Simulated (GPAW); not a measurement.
The O K edge of atom 2 in MgO (Periclase, Fm-3m), with 6 Mg at 2.11 Å (octahedral, site symmetry m-3m), was computed in 2 ways: full core hole (charged cell) and no core hole. Program and functional: GPAW, PBE, Gaussian full width 0.9 eV up to 4 eV, rising linearly to 3.5 eV at 25 eV; cells of 2 and 16 atoms (the run without a hole in the smaller).

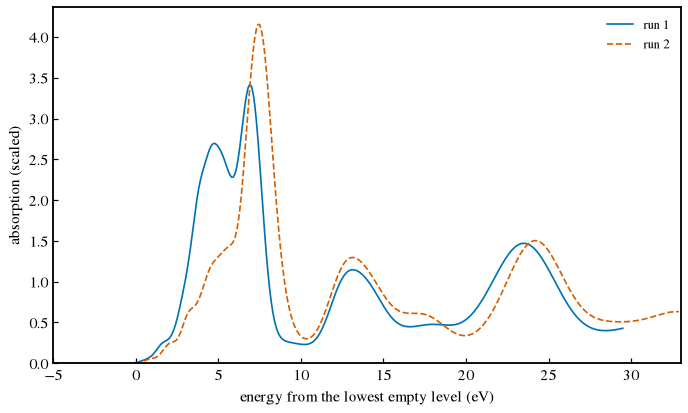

Each run is counted from its own lowest empty level or Fermi level and scaled to a mean of 1 over its first 20 eV.

The database entry behind the starting cell differs from later determinations by our own check (about 0.1 % long), so it need not match the best structure at ambient conditions.

Which run is which?

Run 1: full core hole (charged cell) (area from −2 to 6 eV 7.6, main maxima 4.7 eV (2.69), 6.9 eV (3.42), 13.1 eV (1.15) and 23.5 eV (1.47)). Run 2: no core hole (area from −2 to 6 eV 3.8, main maxima 7.4 eV (4.15) and 13.1 eV (1.30)). With each curve scaled to its own mean, the area from −2 to 6 eV with the hole is 7.6 against 3.8, and the centre of weight from −1 to 20 eV moves by -1.0 eV: the hole pulls the absorber's empty states down.

What the underlying runs cost (GPAW, PBE, MgO, cutoff 500 eV), all on 1 thread of Arm Neoverse V2, shared host:

| run | atoms | k-mesh | spectrum's k-mesh | empty bands | core hole | wall time |
| --- | --- | --- | --- | --- | --- | --- |
| SCF | 2 | 10×10×10 | – | – | – | 5.1 s |
| core-level spectrum | 2 | 10×10×10 | 9×9×9 | 15 | – | 17 s |
| core-level spectrum | 16 | 4×4×4 | 5×5×5 | 92 | FCH | 3.7 min |

[Hosts, paths, dates, database ids (printed as entryN), source tags and the programs' standing remarks are cut or masked in the printed files.]

[Lists of maxima count a maximum above −3 eV only where it reaches 4 % of the highest in the window and stands out from its surroundings by 2 % of it (1.5 % where it reaches 55 %); shoulders and weaker maxima are passed over, and of the rest the first, up to two pre-edge ones and the few strongest are named.]
